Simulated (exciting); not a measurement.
# Electron–core-hole interaction in the F K spectrum of BeF2, part 2 of 2

Wanted: the near-edge spectrum and the bound core excitons at the F K edge of BeF2.

exciting sodium; X-ray absorption, core-level Bethe-Salpeter equation, exchange and statically screened direct term, Tamm-Dancoff, all-electron LAPW+lo LDA.

So far. Step 6 (Exchange alone): Maxima (height): 8.3 eV (0.65), 10.9 eV (0.59), 12.0 eV (0.62), 13.8 eV (0.43) and 15.6 eV (0.37). Against the independent-particle run the r.m.s. difference is 2 %. Step 7 (Direct term alone): Maxima (height): -0.9 eV (1.03), 2.2 eV (0.94), 8.6 eV (0.22) and 12.5 eV (0.19). Against the singlet run the r.m.s. difference is 3 %.

## 9. Local-field cutoff

Changed against the first singlet run: cutoff of the screened term (bohr⁻¹) from 3 to 4.

The input, input.xml:

```
<input>
  <title>BeF2</title>
  <structure speciespath="." autormt="false" epslat="1.0e-5">
    <crystal>
      <basevect>8.8590360706 0.0000000000 0.0000000000</basevect>
      <basevect>-4.4295180353 7.6721502901 0.0000000000</basevect>
      <basevect>0.0000000000 0.0000000000 9.7982299544</basevect>
    </crystal>
    <species speciesfile="F.xml" rmt="1.401">
      <atom coord="0.5810000000 0.8500000000 0.1203333333"/>
      <atom coord="0.1500000000 0.7310000000 0.4536666667"/>
      <atom coord="0.2690000000 0.4190000000 0.7870000000"/>
      <atom coord="0.8500000000 0.5810000000 0.8796666667"/>
      <atom coord="0.7310000000 0.1500000000 0.5463333333"/>
      <atom coord="0.4190000000 0.2690000000 0.2130000000"/>
    </species>
    <species speciesfile="Be.xml" rmt="1.401">
      <atom coord="0.5300000000 0.5300000000 0.0000000000"/>
      <atom coord="0.0000000000 0.4700000000 0.6666666667"/>
      <atom coord="0.4700000000 0.0000000000 0.3333333333"/>
    </species>
  </structure>
  <groundstate do="skip" xctype="LDA_PW" ngridk="4 4 3" rgkmax="6.5" gmaxvr="14" nempty="8" swidth="0.001" maxscl="100" epsengy="1e-5"/>
  <xs xstype="BSE" ngridk="3 3 3" ngridq="3 3 3" vkloff="0.097 0.273 0.493" rgkmax="6.5" nempty="38" gqmax="4" lmaxapwwf="5" lmaxemat="2" broad="0.01654" tevout="true">
    <energywindow intv="23.640 25.257" points="439"/>
    <screening screentype="full" nempty="64"/>
    <BSE xas="true" xasspecies="1" xasatom="1" xasedge="K" bsetype="singlet" nstlxas="1 34"/>
    <qpointset>
      <qpoint>0 0 0</qpoint>
    </qpointset>
    <plan>
      <doonly task="xsgeneigvec"/>
      <doonly task="screen"/>
      <doonly task="scrcoulint"/>
    </plan>
  </xs>
</input>
```

The input, input.xml for the exchange start (cutoff and plan only):

```
  gqmax="3"
  <plan>
    <doonly task="exccoulint"/>
  </plan>
```

The input, input.xml for the last start (plan only):

```
  <plan>
    <doonly task="bse"/>
  </plan>
```

The run is started by

```sh
$ OMP_NUM_THREADS=1 mpirun -n 4 exciting
$ OMP_NUM_THREADS=1 mpirun -n 4 exciting
$ OMP_NUM_THREADS=4 exciting
```

Numbers of over 12 decimals in the logs are rounded to 6 here.

What it wrote:

```text
| EXCITING SODIUM started for task xsgeneigvec ( 301)                          =
One-shot GS runs for BSE calculations
One-shot GS runs for k+qmt/2 grids
Info(xsgeneigvec): Generating eigenvectors for Q-point      1
Info(xsgeneigvec): Generation of eigenvectors finished
| EXCITING SODIUM started for task screen ( 430)                               =
Info(screenlauncher): Calculating screening for unshifted q-grid.
Info(screenlauncher): Number of q points:       9
Info(screenlauncher): lowest (partially)  unoccupied state:     25
[...]
Info(setup_bse_block): Setting up RR part of hamiltonian
Info(setup_bse_block): Singlet spin state
Info(bse): Diagonalizing RR Hamiltonian (TDA)
Info(bse): Invoking Lapack routine ZHEEVR
      1836 eigen solutions found in the interval:
         i1=       1 i2=    1836
Info(bse): Writing excition energies and oscillator strengths to text file.
Info(makespectrum_dist): Making spectrum using formula for coupling with time reversed AR basis.
Info(makespectrum_dist): Using formalism for vanishing momentum transfer.
Info(writederived): Writing quantities derived from the macroscopic dielectric function.
Info(bselauncher): Spectrum finished for iqmt=  1
Info(bselauncher): All done for BSE type singlet
```

It took 40 min on 4 MPI ranks of Intel Xeon at 2.50GHz (Skylake/Cascade Lake), shared host.

The spectrum differs from the singlet run by 13 % r.m.s. The highest maximum lies at -1.0 eV (1.13), against -0.9 eV (1.00). The first bright state moves from -1.05 to -1.11 eV. The kernels miss the short-range part of the Coulomb interaction, its components above their cutoff.

| E (eV) | first run | this run |
| --- | --- | --- |
| -5.0 | 0.03 | 0.03 |
| -4.0 | 0.04 | 0.05 |
| -3.0 | 0.08 | 0.09 |
| -2.0 | 0.20 | 0.25 |
| -1.0 | 0.97 | 1.13 |
| 0.0 | 0.81 | 0.84 |
| 1.0 | 0.67 | 0.75 |
| 2.0 | 0.87 | 0.99 |
| 3.0 | 0.83 | 0.74 |
| 4.0 | 0.64 | 0.51 |
| 5.0 | 0.36 | 0.31 |
| 6.0 | 0.28 | 0.25 |
| 7.0 | 0.22 | 0.20 |
| 8.0 | 0.22 | 0.20 |
| 9.0 | 0.22 | 0.21 |
| 10.0 | 0.18 | 0.17 |
| 11.0 | 0.14 | 0.13 |
| 12.0 | 0.17 | 0.16 |
| 13.0 | 0.17 | 0.16 |
| 14.0 | 0.12 | 0.11 |
| 15.0 | 0.10 | 0.09 |
| 16.0 | 0.11 | 0.10 |
| 17.0 | 0.10 | 0.09 |
| 18.0 | 0.07 | 0.07 |

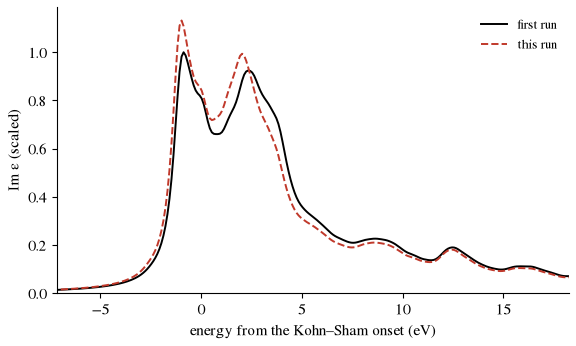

This run beside the first singlet run.

## 10. Coarser mesh

Changed against the first singlet run: k mesh from 3×3×3 to 2×2×2.

input.xml, as its differences from that of step 9:

```diff
@@ -23,3 +23,3 @@
   <groundstate do="skip" xctype="LDA_PW" ngridk="4 4 3" rgkmax="6.5" gmaxvr="14" nempty="8" swidth="0.001" maxscl="100" epsengy="1e-5"/>
-  <xs xstype="BSE" ngridk="3 3 3" ngridq="3 3 3" vkloff="0.097 0.273 0.493" rgkmax="6.5" nempty="38" gqmax="4" lmaxapwwf="5" lmaxemat="2" broad="0.01654" tevout="true">
+  <xs xstype="BSE" ngridk="2 2 2" ngridq="2 2 2" vkloff="0.097 0.273 0.493" rgkmax="6.5" nempty="38" gqmax="3" lmaxapwwf="5" lmaxemat="2" broad="0.01654" tevout="true">
     <energywindow intv="23.640 25.257" points="439"/>
@@ -32,4 +32,8 @@
       <doonly task="xsgeneigvec"/>
+      <doonly task="writepmatxs"/>
+      <doonly task="scrgeneigvec"/>
+      <doonly task="scrwritepmat"/>
       <doonly task="screen"/>
       <doonly task="scrcoulint"/>
+      <doonly task="exccoulint"/>
     </plan>
```

The input, input.xml for the last start (plan only):

```
  <plan>
    <doonly task="bse"/>
  </plan>
```

The run is started by

```sh
$ OMP_NUM_THREADS=1 mpirun -n 4 exciting
$ OMP_NUM_THREADS=4 exciting
```

What it wrote:

```text
| EXCITING SODIUM started for task xsgeneigvec ( 301)                          =
One-shot GS runs for BSE calculations
One-shot GS runs for k+qmt/2 grids
Info(xsgeneigvec): Generating eigenvectors for Q-point      1
Info(xsgeneigvec): Generation of eigenvectors finished
| EXCITING SODIUM started for task writepmatxs ( 320)                          =
Info(writepmatxs): Momentum matrix elements finished
| EXCITING SODIUM started for task scrgeneigvec ( 401)                         =
One-shot GS runs for BSE calculations
One-shot GS runs for k+qmt/2 grids
[...]
Info(setup_bse_block): Setting up RR part of hamiltonian
Info(setup_bse_block): Singlet spin state
Info(bse): Diagonalizing RR Hamiltonian (TDA)
Info(bse): Invoking Lapack routine ZHEEVR
       544 eigen solutions found in the interval:
         i1=       1 i2=     544
Info(bse): Writing excition energies and oscillator strengths to text file.
Info(makespectrum_dist): Making spectrum using formula for coupling with time reversed AR basis.
Info(makespectrum_dist): Using formalism for vanishing momentum transfer.
Info(writederived): Writing quantities derived from the macroscopic dielectric function.
Info(bselauncher): Spectrum finished for iqmt=  1
Info(bselauncher): All done for BSE type singlet
```

It took 5.9 min on 4 MPI ranks.

These settings are cheaper. Against the singlet run the r.m.s. difference is 7 %. The highest maximum lies at 2.7 eV (0.91), against -0.9 eV (1.00). The first bright state moves from -1.05 to -1.18 eV. The lowest bare transition of this run lies at 0.83 eV, against 0.39. A coarse mesh samples few band energies, and it inflates the long-range part of the attraction.

| E (eV) | first run | this run |
| --- | --- | --- |
| -5.0 | 0.03 | 0.03 |
| -4.0 | 0.04 | 0.04 |
| -3.0 | 0.08 | 0.08 |
| -2.0 | 0.20 | 0.20 |
| -1.0 | 0.97 | 0.84 |
| 0.0 | 0.81 | 0.75 |
| 1.0 | 0.67 | 0.77 |
| 2.0 | 0.87 | 0.81 |
| 3.0 | 0.83 | 0.88 |
| 4.0 | 0.64 | 0.61 |
| 5.0 | 0.36 | 0.39 |
| 6.0 | 0.28 | 0.29 |
| 7.0 | 0.22 | 0.21 |
| 8.0 | 0.22 | 0.23 |
| 9.0 | 0.22 | 0.23 |
| 10.0 | 0.18 | 0.18 |
| 11.0 | 0.14 | 0.16 |
| 12.0 | 0.17 | 0.18 |
| 13.0 | 0.17 | 0.16 |
| 14.0 | 0.12 | 0.12 |
| 15.0 | 0.10 | 0.10 |
| 16.0 | 0.11 | 0.12 |
| 17.0 | 0.10 | 0.10 |
| 18.0 | 0.07 | 0.07 |

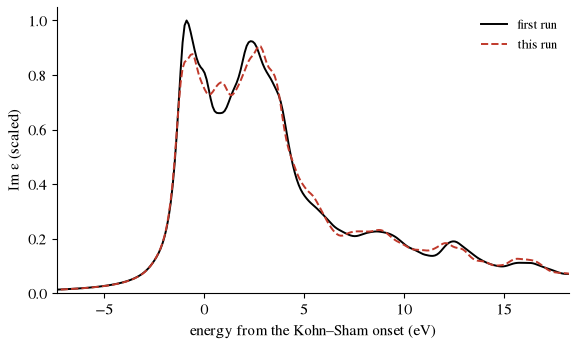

This run beside the first singlet run.

## 11. The levels of theory side by side

| level | curve passes 0.15 (eV) | highest maximum (eV) | its height |
| --- | --- | --- | --- |
| IP | 2.3 | 8.2 | 0.66 |
| RPA | 2.3 | 8.3 | 0.65 |
| direct only | -2.3 | -0.9 | 1.03 |
| singlet | -2.2 | -0.9 | 1.00 |

| E (eV) | IP | RPA | direct only | singlet |
| --- | --- | --- | --- | --- |
| -5.0 | 0.01 | 0.01 | 0.03 | 0.03 |
| -4.0 | 0.01 | 0.01 | 0.04 | 0.04 |
| -3.0 | 0.01 | 0.01 | 0.08 | 0.08 |
| -2.0 | 0.01 | 0.01 | 0.21 | 0.20 |
| -1.0 | 0.02 | 0.02 | 1.01 | 0.97 |
| 0.0 | 0.03 | 0.03 | 0.82 | 0.81 |
| 1.0 | 0.06 | 0.06 | 0.68 | 0.67 |
| 2.0 | 0.12 | 0.12 | 0.90 | 0.87 |
| 3.0 | 0.20 | 0.20 | 0.81 | 0.83 |
| 4.0 | 0.33 | 0.32 | 0.61 | 0.64 |
| 5.0 | 0.34 | 0.33 | 0.35 | 0.36 |
| 6.0 | 0.41 | 0.40 | 0.28 | 0.28 |
| 7.0 | 0.51 | 0.50 | 0.22 | 0.22 |
| 8.0 | 0.66 | 0.65 | 0.21 | 0.22 |
| 9.0 | 0.56 | 0.56 | 0.22 | 0.22 |
| 10.0 | 0.56 | 0.55 | 0.18 | 0.18 |
| 11.0 | 0.59 | 0.59 | 0.14 | 0.14 |
| 12.0 | 0.60 | 0.61 | 0.17 | 0.17 |
| 13.0 | 0.37 | 0.38 | 0.17 | 0.17 |
| 14.0 | 0.41 | 0.42 | 0.12 | 0.12 |
| 15.0 | 0.36 | 0.36 | 0.10 | 0.10 |
| 16.0 | 0.33 | 0.33 | 0.11 | 0.11 |
| 17.0 | 0.21 | 0.22 | 0.09 | 0.10 |
| 18.0 | 0.19 | 0.20 | 0.07 | 0.07 |

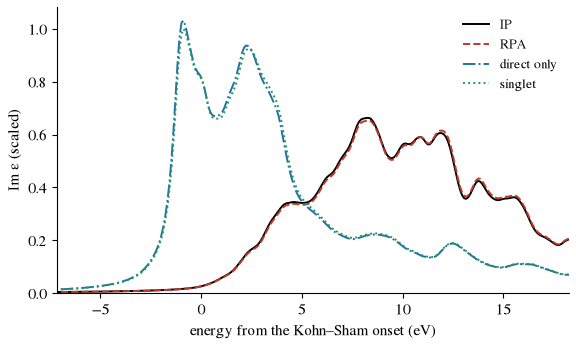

The spectrum at each level.

## 12. What came out

```yaml
absorber_and_edge: F K, atom 1
surroundings: 2 Be at 1.53 Å (bent, 145°, site symmetry 1)
first_bright_state: -1.05 eV from the Kohn–Sham onset, on this mesh
highest_maximum: -0.9 eV
cost_of_the_bse_run: 24 min on 4 MPI ranks of Intel Xeon at 2.50GHz (Skylake/Cascade Lake), shared host; the last task ran on as many threads
```

What this shows: Is a core exciton bound? Yes on this mesh: the first bright state (over 5 % of the brightest) lies at -1.05 eV from the Kohn–Sham onset and at -1.44 eV from the lowest bare transition of its own mesh; weaker or dark states reach down to -2.45 eV. Changing the half width (eV) from 0.45 to 0.11 alters the spectrum by 34 % r.m.s. Changing the cutoff of the screened term (bohr⁻¹) from 3 to 4 alters the spectrum by 13 % r.m.s. Exchange alone changes the independent-particle spectrum by 1.9 % r.m.s. Leaving exchange out of the full kernel changes the spectrum by 3 % r.m.s. With 27 k points the binding energies are rough, and fine structure above the first lines is partly noise of the mesh. The kernel cutoff is low for a compact core orbital, so the effect of exchange is a lower bound. The zero comes from the unshifted 4×4×3 ground-state mesh; it is exact only where the band minimum lies on that mesh. The Kohn–Sham onset, 655 eV, is no photon energy: the scale needs a rigid shift. Bands and screening come from semilocal DFT, whose small gap overscreens. Vibrations and energy-dependent lifetimes are left out. The structure is a published determination, not relaxed.

[Banner, clock and machine lines of the logs are left out without a mark of their own.]

[Logs are printed without paths, hosts, clocks, repeated set-up lines and the standing remarks that a program may print on its own settings, such as how far it seeks lower states.]

[Hosts, paths, dates, database ids (printed as entryN), source tags and the programs' standing remarks are cut or masked in the printed files.]
